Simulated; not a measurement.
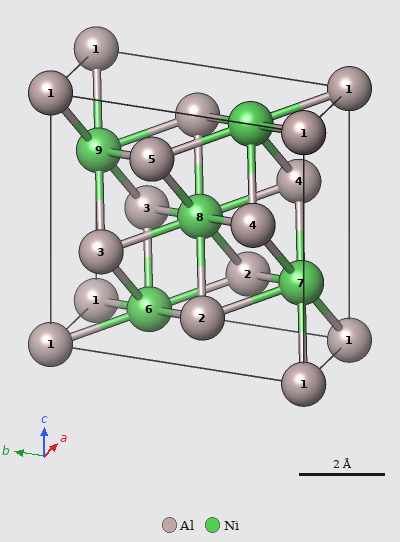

**Figure 1.** The structure as given in the input (ball-and-stick view of the cell of the calculation, seen at an oblique angle; atoms are numbered from 1 in the order of the input). An atom can appear more than once, as a periodic image. Near neighbours in the periodic cell (some may lie outside the picture): Al has 8 Ni at 2.51 Å; Ni has 8 Al at 2.51 Å.

**Single-point calculation of AlNi**

The run: single-point calculation of AlNi (Pm-3m, 10 atoms in the cell). Method and program: DFT PBE, scalar-relativistic, plane waves, PAW, no spin polarisation.

The structure derives from an entry of the Crystallography Open Database. It belongs to a series of runs on one base structure; here: bulk in the cell of the (2 1 0) plane. Figures and captions count atoms from 1; the log counts them from 0 in places.

The input
```yaml
crystal:
  lattice:
    - [2.8930835297, 0.0, 0.0]
    - [0.0, 6.4691314369, 0.0]
    - [0.0, 0.0, 6.4691314369]
  atoms:
    - { symbol: Al, position: [0.0, 0.0, 0.0] }
    - { symbol: Al, position: [0.0, 0.4, 0.2] }
    - { symbol: Al, position: [0.0, 0.8, 0.4] }
    - { symbol: Al, position: [0.0, 0.2, 0.6] }
    - { symbol: Al, position: [0.0, 0.6, 0.8] }
    - { symbol: Ni, position: [0.5, 0.7, 0.1] }
    - { symbol: Ni, position: [0.5, 0.1, 0.3] }
    - { symbol: Ni, position: [0.5, 0.5, 0.5] }
    - { symbol: Ni, position: [0.5, 0.9, 0.7] }
    - { symbol: Ni, position: [0.5, 0.3, 0.9] }
basis:
  ecutwfc: 420
kpoints:
  mp_grid: { grid: [12, 6, 6] }
hamiltonian:
  xc: pbe
scf:
  occupations: { method: gaussian, width: 0.1 }
output:
  forces: true
  stress: true
  eigenvalues: true
```

Run as:
```bash
dft run input.yaml --threads 4 --pin off --max-ram 11264MiB --backend cpu --events-out ev --progress --plain --runs-dir out
```

Output
```
Engine: dft, aarch64-unknown-linux-gnu
Pseudopotentials: kind: paw
Pseudopotential: Al, paw, valence charge 3, recommended cutoff 420 eV (normal), Al.paw
Pseudopotential: Ni, paw, valence charge 18, recommended cutoff 420 eV (normal), Ni.paw
Functional definition: PBE
  parameter kappa = 0.804
  parameter beta = 0.06672455060314922
  exchange = pbe_x(kappa = kappa, mu = beta*pi^2/3)
  correlation = pbe_c(beta = beta)
Crystal: 10 atoms, lattice volume = 121.075 Å³
Basis set: ecut = 420 eV, 2317 PW (Γ), exchange–correlation on 40×90×90 points (8 copies of the dense FFT grid, shifted against one another)
Bands: 63, of which v1, the nominal top of the filled ones, is band 53 counted from 1 (52 counted from 0)
Symmetry: 40 space group operations
Space group: Pm-3m (ITA 221), of the structure as read, at distance tolerance 4.9e-5 Å
k-points: 77 of 432
Non-local potential: Al, projectors of the file, l = 0: 2, l = 1: 2, l = 2: 1
Non-local potential: Ni, projectors of the file, l = 0: 3, l = 1: 2, l = 2: 3, l = 3: 1
PAW form: soft (Blöchl's): semilocal exchange-correlation on the pseudo side does not see the compensation charge
PAW one-centre angular grid: Al, 110 points (default); XC on 64 Gauss nodes
PAW one-centre angular grid: Ni, 590 points (default); XC on 64 Gauss nodes
Initial density: superposition of atomic densities (neutral atoms: chi_scale 0, normalization atom), corrected by the library's trained network
Initial wavefunctions: pseudopotential atomic-orbital guess
Functional: x = pbe(κ = 0.804, μ = 0.2195149727645171), c = pbe(β = 0.06672455060314922)
SCF iter   1: F=—  HF=-31892.661732 eV  |F-HF|=—  |Δ(HF+E_count)|=         —  Δρ=1.41e-3  dr2=9.92e-4  ethr=1.77e-3  ⟨swp⟩=8.8  Hψ=20893  notcnv=0  defer=16
preconditioner: auto → Kerker (q_TF=auto, 2.664 Å⁻¹)  [metal: Δε(μ)=0.027 eV  Ē_g=6.455 eV  σ=0.100 eV  W_gap=0.15  n_scr=38 (ndim 8)  ℏωp=27.2 eV  f_vac=0.000  D(μ)=4.21/eV (n_scr^D=30)]
SCF iter   2: F=—  HF=-31892.661175 eV  |F-HF|=—  |Δ(HF+E_count)|=   5.57e-4  Δρ=1.17e-3  dr2=9.83e-4  ethr=9.45e-7  ⟨swp⟩=2.5  Hψ=9249  notcnv=0  defer=23
SCF iter   3: F=—  HF=-31892.661248 eV  |F-HF|=—  |Δ(HF+E_count)|=   7.29e-5  Δρ=5.03e-4  dr2=1.27e-4  ethr=9.36e-7  ⟨swp⟩=2.0  Hψ=6461  notcnv=0  defer=23
SCF iter   4: F=—  HF=-31892.661227 eV  |F-HF|=—  |Δ(HF+E_count)|=   2.09e-5  Δρ=1.21e-4  dr2=8.62e-6  ethr=1.21e-7  ⟨swp⟩=2.1  Hψ=6887  notcnv=0  defer=23
SCF iter   5: F=—  HF=-31892.661587 eV  |F-HF|=—  |Δ(HF+E_count)|=   3.60e-4  Δρ=8.52e-5  dr2=4.40e-6  ethr=8.21e-9  ⟨swp⟩=2.2  Hψ=7548  notcnv=0  defer=23
SCF iter   6: F=—  HF=-31892.661587 eV  |F-HF|=—  |Δ(HF+E_count)|=   4.36e-7  Δρ=3.79e-5  dr2=1.04e-6  ethr=4.19e-9  ⟨swp⟩=1.0  Hψ=4576  notcnv=0  defer=23
SCF iter   7: F=-31892.661587 eV  HF=-31892.661587 eV  |F-HF|=4.22e-9  |Δ(HF+E_count)|=   1.69e-7  Δρ=3.00e-6  dr2=8.86e-9  ethr=9.52e-11  ⟨swp⟩=7.9  Hψ=22584  notcnv=0
SCF 1 converged in 7 iterations: F = -31892.661587 eV  dr2 = 8.86e-9
  greatest PAW one-centre occupation: 1.001 electrons in one spin orbital (limit 2), on the Ni atom at site 9 (counted from 0), in its partial waves of l = 1
SCF converged after 7 iterations
Free energy (F): -31892.661587 eV
Harris-Foulkes:  -31892.661587 eV  (|F-HF|=4.22e-9)
Internal energy: -31892.640543 eV  (E = F + TS)
E sigma→0 (E₀):  -31892.651065 eV
Entropy (-TS):   -0.021044 eV (-2.104 meV/atom)
Fermi energy:    13.756814 eV
--- Per-component energies (eV) ---
  E_band       = -1699.964598
  E_kinetic    = 1552.840251
  E_local      = -22321.107069  (includes V_loc(G=0)·N_el)
  E_nonlocal   = 3238.716448
  E_hartree    = 9603.453110
  E_xc         = -630.361376
  E_vxc        = -701.784953  (∫ρ·V_xc dr)
  E_paw        = -10501.942017  (= ΣΔE_a)
  E_vpaw       = -2675.533686  (= ΣTr[D̂ρ^β])
  E_aug_tail   = 0.002432  (compensation charges beyond the density's cutoff)
  E_ewald      = -12834.242321
  E_smearing   = -0.021044  (= −TS)
  E_closure    = -0.000000  (closes the sum)
  Σ components = -31892.661587   (vs F -31892.661587, Δ=0.00e0)
--- Forces (eV/Å), atoms counted from 1 ---
  atom   1  Al    -0.00000000     0.00000000     0.00000000
  atom   2  Al    -0.00000000     0.00000000     0.00000000
  atom   3  Al     0.00000000     0.00000000     0.00000000
  atom   4  Al     0.00000000     0.00000000     0.00000000
  atom   5  Al    -0.00000000     0.00000000     0.00000000
  atom   6  Ni     0.00000000    -0.00000000    -0.00000000
  atom   7  Ni     0.00000000     0.00000000     0.00000000
  atom   8  Ni     0.00000000     0.00000000    -0.00000000
  atom   9  Ni    -0.00000000     0.00000000    -0.00000000
  atom  10  Ni    -0.00000000    -0.00000000     0.00000000
  max |Σ_I F_I| component: 1.61e-26 eV/Å
--- Stress (GPa, compression-positive) ---
       -0.331169      -0.000000       0.000000
       -0.000000       0.100522       0.000000
        0.000000      -0.000000       0.100522
  P = ⅓ Tr σ = -0.0434 GPa (-0.434 kbar)
--- Band table (eV; the first three rows and the last of 77) ---
  k-point 0: bands = ["-89.5122", "-89.5106", "-89.5106", "-89.5106", "-89.5106", "-49.9312", "-49.9312", "-49.9312", "-49.9312", "-49.9181", "-49.9181", "-49.9181", "-49.9181", "-49.9177", "-49.9156", "-49.9156", "-49.9156", "-49.9156", "-49.9122", "-49.9122", "2.6994", "6.1396", "6.1396", "6.1396", "6.1396", "8.9722", "8.9722", "8.9722", "8.9722", "10.5930", "10.5974", "11.0652", "11.0652", "11.0652", "11.0652", "11.4717", "11.4717", "11.4717", "11.4717", "11.6791", "11.6791", "11.6791", "11.6791", "12.1131", "12.1131", "12.1131", "12.1131", "12.2635", "12.2635", "12.2667", "13.3641", "13.3641", "13.3641", "13.3641", "18.1964", "18.1964", "18.1964", "18.1964", "19.1971", "19.1971", "19.1972", "21.0861", "21.0861"]
  k-point 1: bands = ["-89.5121", "-89.5109", "-89.5107", "-89.5104", "-89.5103", "-49.9328", "-49.9327", "-49.9292", "-49.9280", "-49.9227", "-49.9202", "-49.9176", "-49.9164", "-49.9160", "-49.9159", "-49.9154", "-49.9153", "-49.9142", "-49.9132", "-49.9124", "2.8009", "5.1428", "6.2149", "6.2400", "7.1971", "8.2317", "8.2656", "9.6509", "9.6824", "10.5936", "10.6134", "10.9119", "10.9471", "11.0932", "11.1941", "11.3662", "11.4602", "11.5157", "11.5639", "11.6188", "11.6475", "11.7520", "11.7569", "11.9764", "12.0586", "12.1583", "12.2216", "12.2283", "12.2357", "12.2590", "13.1393", "13.2146", "13.6222", "13.8086", "16.6587", "18.1509", "18.3419", "18.3757", "19.0543", "19.3314", "19.3526", "19.9614", "20.3328"]
  k-point 2: bands = ["-89.5119", "-89.5113", "-89.5109", "-89.5103", "-89.5102", "-49.9336", "-49.9325", "-49.9271", "-49.9270", "-49.9239", "-49.9224", "-49.9173", "-49.9165", "-49.9160", "-49.9158", "-49.9152", "-49.9151", "-49.9149", "-49.9129", "-49.9116", "3.1036", "4.2874", "6.4636", "6.5114", "7.3989", "7.5424", "8.5018", "9.9730", "10.2108", "10.5714", "10.6680", "10.7461", "10.8418", "11.0752", "11.1883", "11.3374", "11.4635", "11.5545", "11.5792", "11.6653", "11.6998", "11.8079", "11.8700", "11.8710", "11.9947", "12.0913", "12.1334", "12.1952", "12.2458", "12.3208", "13.1244", "13.1569", "13.7224", "14.5406", "15.9227", "16.9248", "17.7535", "18.2389", "18.6891", "18.7489", "19.6738", "19.7229", "21.1606"]
  k-point 76: bands = ["-89.5099", "-89.5099", "-89.5099", "-89.5099", "-89.5083", "-49.9378", "-49.9378", "-49.9378", "-49.9378", "-49.9354", "-49.9300", "-49.9300", "-49.9244", "-49.9244", "-49.9244", "-49.9244", "-49.9115", "-49.9115", "-49.9115", "-49.9115", "7.9002", "7.9002", "7.9002", "7.9002", "8.7302", "8.7302", "8.7302", "8.7302", "9.7263", "9.7263", "9.7288", "10.9572", "10.9572", "10.9572", "10.9572", "11.3263", "11.3263", "11.3263", "11.3263", "11.9002", "11.9002", "11.9002", "11.9002", "11.9826", "11.9826", "11.9826", "11.9826", "12.8131", "12.8182", "13.1014", "13.1014", "13.1014", "13.1014", "15.7411", "15.7445", "15.7445", "17.3451", "17.6436", "17.6436", "17.6436", "17.6436", "17.8314", "17.8314"]
```

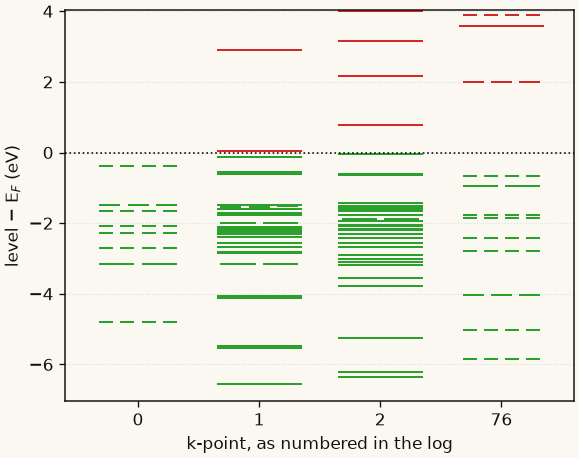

**Figure 2.** Kohn–Sham levels near the Fermi level (dotted) at the few k-points that the log prints; levels within 0.02 eV of each other stand side by side. The system is metallic on the full mesh.

Summary

```json
{"quantity": "outcome", "value": "converged"}
{"quantity": "space group (tolerance 0.01 Å)", "value": "Pm-3m (221)"}
{"quantity": "electrons treated", "value": "105"}
{"quantity": "free energy", "value": "−31892.6616 eV"}
{"quantity": "Fermi energy", "value": "13.757 eV"}
{"quantity": "gap on the k-point mesh", "value": "none (metallic)"}
{"quantity": "pressure", "value": "−0.04 GPa"}
{"quantity": "largest force (length of the vector)", "value": "under 0.001 eV/Å"}
{"quantity": "hardware", "value": "4 threads of Arm Neoverse V2, 24 GiB of memory available, shared host"}
{"quantity": "wall time", "value": "7.2 s (CPU time 28 s)"}
{"quantity": "peak memory", "value": "0.75 GiB"}
```

Remarks

The run has no spin polarisation, so a magnetic state may lie lower.
